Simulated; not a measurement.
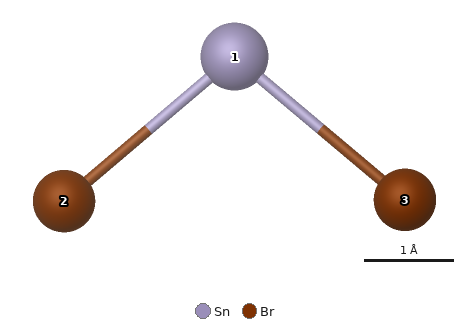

Fig. 1: The structure as given in the input (ball-and-stick view, seen on its broad side; atoms are numbered from 1 in the order of the input). Sticks mark near contacts. Bond lengths as drawn: Br–Sn 2.52 Å.

## Molecular dynamics, with input and output: SnBr₂

The run: molecular dynamics of SnBr₂. Method and program: RKS revPBE-d4/def2-SVP.

The geometry comes from this level: r2SCAN-D4/def2-TZVP. Figures and captions count atoms from 1; the log counts them from 0 in places.

### What the program printed
```
Functional definition: revPBE
  name "revPBE"
  cite "Zhang & Yang, Phys. Rev. Lett. 80, 890 (1998) doi:10.1103/PhysRevLett.80.890"
  cite "Perdew, Burke & Ernzerhof, Phys. Rev. Lett. 77, 3865 (1996) doi:10.1103/PhysRevLett.77.3865"
  parameter kappa = 1.245
  parameter beta = 0.06672455060314922
  exchange = pbe_x(kappa = kappa, mu = beta*pi^2/3)
  correlation = pbe_c(beta = beta)
these checks for a lower state are left out or cut short: starts
981 factors; their error is unknown
mean field evaluation 1: about -145898.7142 eV, gradient 1.6e1 eV
mean field evaluation 2: about -145893.6976 eV, gradient 4.0e1 eV
mean field evaluation 4: about -145899.6329 eV, gradient 9.2e-1 eV
mean field evaluation 8: about -145899.5283 eV, gradient 1.7e-2 eV
mean field -145899.52830917 eV, -5361.7087711097 hartree, gradient 5.5e-5 eV, S^2 0.000000; 0 other end points of the search recorded, 0 dependent functions left out
the calculation of the forces begins
reference -145899.52834725 eV, -5361.7087725091 hartree; 46, 46 occupied and 44, 44 virtual orbitals, 981 factors
md step     0: t =     0.00 fs  T =   333.3 K  F+E_penalty+E_count = -145899.75711720 eV  E_kin = 0.129260 eV  (22 SCF iters)
these checks for a lower state are left out or cut short: starts, cluster_reference, orbital_swaps, neighbouring_geometries, increment
981 factors; their error is unknown
mean field evaluation 16: about -145899.6336 eV, gradient 4.6e-5 eV
mean field -145899.52674039 eV, -5361.7087134582 hartree, gradient 4.6e-5 eV, S^2 0.000000; 0 other end points of the search recorded, 0 dependent functions left out
[... from here on the field's lines of each further geometry are left out, up to the last ...]
md step     1: t =     0.50 fs  T =   296.9 K  F+E_penalty+E_count = -145899.75563551 eV  E_kin = 0.115114 eV  (27 SCF iters)
md step     2: t =     1.00 fs  T =   270.4 K  F+E_penalty+E_count = -145899.75410917 eV  E_kin = 0.104849 eV  (28 SCF iters)
md step     3: t =     1.50 fs  T =   292.8 K  F+E_penalty+E_count = -145899.75239578 eV  E_kin = 0.113539 eV  (28 SCF iters)
md step     4: t =     2.00 fs  T =   298.4 K  F+E_penalty+E_count = -145899.75044317 eV  E_kin = 0.115726 eV  (28 SCF iters)
md step     5: t =     2.50 fs  T =   282.5 K  F+E_penalty+E_count = -145899.74837635 eV  E_kin = 0.109538 eV  (27 SCF iters)
md step     6: t =     3.00 fs  T =   238.9 K  F+E_penalty+E_count = -145899.74630479 eV  E_kin = 0.092643 eV  (27 SCF iters)
md step     7: t =     3.50 fs  T =   228.2 K  F+E_penalty+E_count = -145899.74424159 eV  E_kin = 0.088500 eV  (27 SCF iters)
md step     8: t =     4.00 fs  T =   241.0 K  F+E_penalty+E_count = -145899.74208072 eV  E_kin = 0.093447 eV  (27 SCF iters)
md step     9: t =     4.50 fs  T =   212.8 K  F+E_penalty+E_count = -145899.73987699 eV  E_kin = 0.082533 eV  (27 SCF iters)
md step    10: t =     5.00 fs  T =   191.8 K  F+E_penalty+E_count = -145899.73782336 eV  E_kin = 0.074370 eV  (19 SCF iters)
md step    11: t =     5.50 fs  T =   199.0 K  F+E_penalty+E_count = -145899.73590383 eV  E_kin = 0.077184 eV  (19 SCF iters)
md step    12: t =     6.00 fs  T =   146.3 K  F+E_penalty+E_count = -145899.73407012 eV  E_kin = 0.056738 eV  (19 SCF iters)
md step    13: t =     6.50 fs  T =   146.3 K  F+E_penalty+E_count = -145899.73219115 eV  E_kin = 0.056720 eV  (20 SCF iters)
md step    14: t =     7.00 fs  T =   179.7 K  F+E_penalty+E_count = -145899.73014906 eV  E_kin = 0.069670 eV  (19 SCF iters)
the calculation of the forces begins
reference -145899.49837002 eV, -5361.7076708664 hartree; 46, 46 occupied and 44, 44 virtual orbitals, 981 factors
these checks for a lower state are left out or cut short: starts
981 factors; their error is unknown
mean field -145899.49833205 eV, -5361.7076694710 hartree, gradient 2.7e-5 eV, S^2 0.000000; 0 other end points of the search recorded, 0 dependent functions left out
the calculation of the forces begins
reference -145899.49837002 eV, -5361.7076708664 hartree; 46, 46 occupied and 44, 44 virtual orbitals, 981 factors
md step    15: t =     7.50 fs  T =   166.5 K  F+E_penalty+E_count = -145899.72806174 eV  E_kin = 0.064577 eV  (12 SCF iters)
```

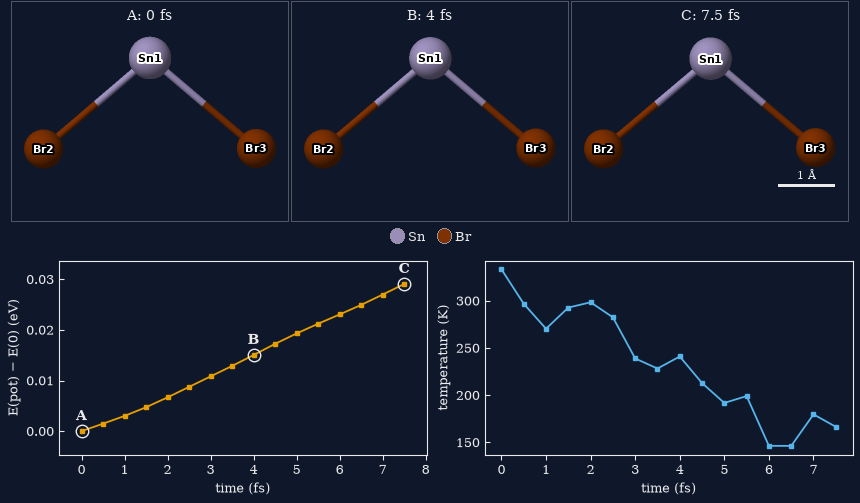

Fig. 2: Frames of the molecular dynamics (ball-and-stick, seen at a tilt) above the curves, on which the letters mark them. The trajectory kept here has 16 frames over 7.5 fs. The temperature starts at 333 K, ranges from 146 to 333 K and averages 185 K over the second half. The potential energy ends 0.029 eV above its first value. After an unweighted best fit of the last frame on the first, the root-mean-square displacement is 0.02 Å.

```
Total energy: -145899.72809972 eV, -5361.7161132769 hartree
Atom 0 at    -0.489232     0.444675     0.852157 Å, force    -0.458647     0.137194     0.964384 eV/Å
Atom 1 at     0.285235    -1.922266     0.455050 Å, force     0.181745    -0.566635    -0.086740 eV/Å
Atom 2 at     0.196439     1.476785    -1.303044 Å, force     0.276902     0.429442    -0.877644 eV/Å
Dipole moment:    -0.245042     0.251756     0.412332 e Å
Checks for a lower state left out: starts
```

### Trajectory as extended XYZ (Å, eV, eV/Å), 16 frames, from step=0 to step=15
```
3
Properties=species:S:1:pos:R:3:forces:R:3 step=0 time_fs=0.0 energy=-145899.75712 temperature=333.3
Sn   -0.4927    0.4446    0.8641   -0.3161   0.2853   0.5545
Br    0.2784   -1.9235    0.4614    0.1655  -0.5348  -0.0713
Br    0.2142    1.4789   -1.3256    0.1507   0.2495  -0.4832
3
Properties=species:S:1:pos:R:3:forces:R:3 step=1 time_fs=0.5 energy=-145899.75564 temperature=296.9
Sn   -0.4923    0.4448    0.8634   -0.3250   0.2709   0.5831
Br    0.2793   -1.9234    0.4606    0.1653  -0.5336  -0.0714
Br    0.2129    1.4785   -1.3238    0.1597   0.2627  -0.5116
3
Properties=species:S:1:pos:R:3:forces:R:3 step=2 time_fs=1.0 energy=-145899.75411 temperature=270.4
Sn   -0.4920    0.4450    0.8627   -0.3338   0.2572   0.6109
Br    0.2799   -1.9233    0.4598    0.1653  -0.5328  -0.0717
Br    0.2116    1.4782   -1.3222    0.1685   0.2756  -0.5392
3
Properties=species:S:1:pos:R:3:forces:R:3 step=3 time_fs=1.5 energy=-145899.75240 temperature=292.8
Sn   -0.4918    0.4453    0.8618   -0.3433   0.2440   0.6403
Br    0.2803   -1.9232    0.4590    0.1656  -0.5329  -0.0722
Br    0.2102    1.4779   -1.3206    0.1777   0.2889  -0.5681
3
Properties=species:S:1:pos:R:3:forces:R:3 step=4 time_fs=2.0 energy=-145899.75044 temperature=298.4
Sn   -0.4914    0.4454    0.8609   -0.3538   0.2320   0.6715
Br    0.2805   -1.9231    0.4582    0.1664  -0.5347  -0.0731
Br    0.2090    1.4777   -1.3188    0.1874   0.3027  -0.5984
3
Properties=species:S:1:pos:R:3:forces:R:3 step=5 time_fs=2.5 energy=-145899.74838 temperature=282.5
Sn   -0.4909    0.4454    0.8600   -0.3646   0.2207   0.7029
Br    0.2807   -1.9231    0.4574    0.1675  -0.5372  -0.0743
Br    0.2077    1.4774   -1.3171    0.1971   0.3165  -0.6286
3
Properties=species:S:1:pos:R:3:forces:R:3 step=6 time_fs=3.0 energy=-145899.74631 temperature=238.9
Sn   -0.4905    0.4454    0.8592   -0.3751   0.2105   0.7330
Br    0.2810   -1.9231    0.4568    0.1688  -0.5402  -0.0755
Br    0.2065    1.4772   -1.3154    0.2063   0.3297  -0.6575
3
Properties=species:S:1:pos:R:3:forces:R:3 step=7 time_fs=3.5 energy=-145899.74424 temperature=228.2
Sn   -0.4901    0.4454    0.8585   -0.3854   0.2015   0.7619
Br    0.2813   -1.9230    0.4565    0.1703  -0.5436  -0.0769
Br    0.2053    1.4770   -1.3138    0.2151   0.3421  -0.6850
3
Properties=species:S:1:pos:R:3:forces:R:3 step=8 time_fs=4.0 energy=-145899.74208 temperature=241.0
Sn   -0.4897    0.4454    0.8577   -0.3958   0.1928   0.7911
Br    0.2817   -1.9229    0.4563    0.1719  -0.5473  -0.0784
Br    0.2040    1.4769   -1.3122    0.2239   0.3545  -0.7127
3
Properties=species:S:1:pos:R:3:forces:R:3 step=9 time_fs=4.5 energy=-145899.73988 temperature=212.8
Sn   -0.4894    0.4453    0.8569   -0.4063   0.1842   0.8200
Br    0.2820   -1.9229    0.4560    0.1736  -0.5511  -0.0799
Br    0.2028    1.4767   -1.3106    0.2326   0.3669  -0.7401
3
Properties=species:S:1:pos:R:3:forces:R:3 step=10 time_fs=5.0 energy=-145899.73782 temperature=191.8
Sn   -0.4892    0.4452    0.8562   -0.4156   0.1753   0.8465
Br    0.2825   -1.9228    0.4557    0.1749  -0.5538  -0.0810
Br    0.2016    1.4766   -1.3091    0.2407   0.3785  -0.7655
3
Properties=species:S:1:pos:R:3:forces:R:3 step=11 time_fs=5.5 energy=-145899.73590 temperature=199.0
Sn   -0.4891    0.4451    0.8555   -0.4240   0.1647   0.8716
Br    0.2831   -1.9229    0.4554    0.1755  -0.5542  -0.0818
Br    0.2004    1.4766   -1.3078    0.2485   0.3896  -0.7899
3
Properties=species:S:1:pos:R:3:forces:R:3 step=12 time_fs=6.0 energy=-145899.73407 temperature=146.3
Sn   -0.4890    0.4451    0.8547   -0.4318   0.1543   0.8952
Br    0.2837   -1.9229    0.4552    0.1760  -0.5543  -0.0824
Br    0.1993    1.4765   -1.3065    0.2558   0.4001  -0.8128
3
Properties=species:S:1:pos:R:3:forces:R:3 step=13 time_fs=6.5 energy=-145899.73219 temperature=146.3
Sn   -0.4890    0.4450    0.8540   -0.4402   0.1476   0.9176
Br    0.2842   -1.9228    0.4551    0.1775  -0.5573  -0.0836
Br    0.1984    1.4765   -1.3053    0.2627   0.4097  -0.8340
3
Properties=species:S:1:pos:R:3:forces:R:3 step=14 time_fs=7.0 energy=-145899.73015 temperature=179.7
Sn   -0.4891    0.4448    0.8531   -0.4494   0.1424   0.9409
Br    0.2847   -1.9225    0.4551    0.1796  -0.5620  -0.0851
Br    0.1974    1.4766   -1.3042    0.2698   0.4195  -0.8558
3
Properties=species:S:1:pos:R:3:forces:R:3 step=15 time_fs=7.5 energy=-145899.72806 temperature=166.5
Sn   -0.4892    0.4447    0.8522   -0.4586   0.1372   0.9644
Br    0.2852   -1.9223    0.4551    0.1817  -0.5666  -0.0867
Br    0.1964    1.4768   -1.3030    0.2769   0.4294  -0.8776
```

This output came from the following input.

### The input
```yaml
crystal:
  periodic: [false, false, false]
  atoms:
    - {symbol: Sn, position_ang: [-0.492666, 0.444567, 0.864141]}
    - {symbol: Br, position_ang: [0.278448, -1.923464, 0.461428]}
    - {symbol: Br, position_ang: [0.214219, 1.478887, -1.325570]}
basis:
  gaussian: {orbitals: def2-SVP}
hamiltonian: {xc: {name: revPBE}, dispersion: d4}
md: {timestep: 0.5 fs, n_steps: 15, ensemble: nvt_langevin, temperature: 500, initial_velocities: maxwell_boltzmann, friction: 0.01, seed: 185}
scf: {omitted_lower_state_checks: [starts]}
```

Launch command:
```bash
dft run in.yaml --threads 4 --pin off --events-out ev --progress --plain --max-ram 3916MiB
```

### Summary

| quantity | value |
| --- | --- |
| outcome | finished |
| mean temperature over the second half | 185 K |
| trajectory | 15 steps, 7.5 fs |
| ensemble | nvt_langevin |
| temperature in the input | 500 K |
| time step | 0.5 fs |
| potential energy (last step) | −145899.7281 eV |
| mean-field energy (last step) | −145899.4984 eV |
| dispersion energy (last step) | −0.2297 eV |
| SCF solution under orbital rotations (last step) | stable |
| largest force (length of the vector) (last step) | 1.077 eV/Å |
| dipole moment (last step) | 2.60 D |
| hardware | 4 threads of Arm Neoverse V2, 23 GiB of memory available, shared host |
| wall time | 12 s (CPU time 40 s) |
| peak memory | 0.37 GiB |

### Notes

So short a trajectory is not equilibrated. The logged temperature at the start can lie below the typed one, since it is counted over all degrees of freedom. The mean temperature stays far from the 500 K of the thermostat over the second half: the run isn't equilibrated.
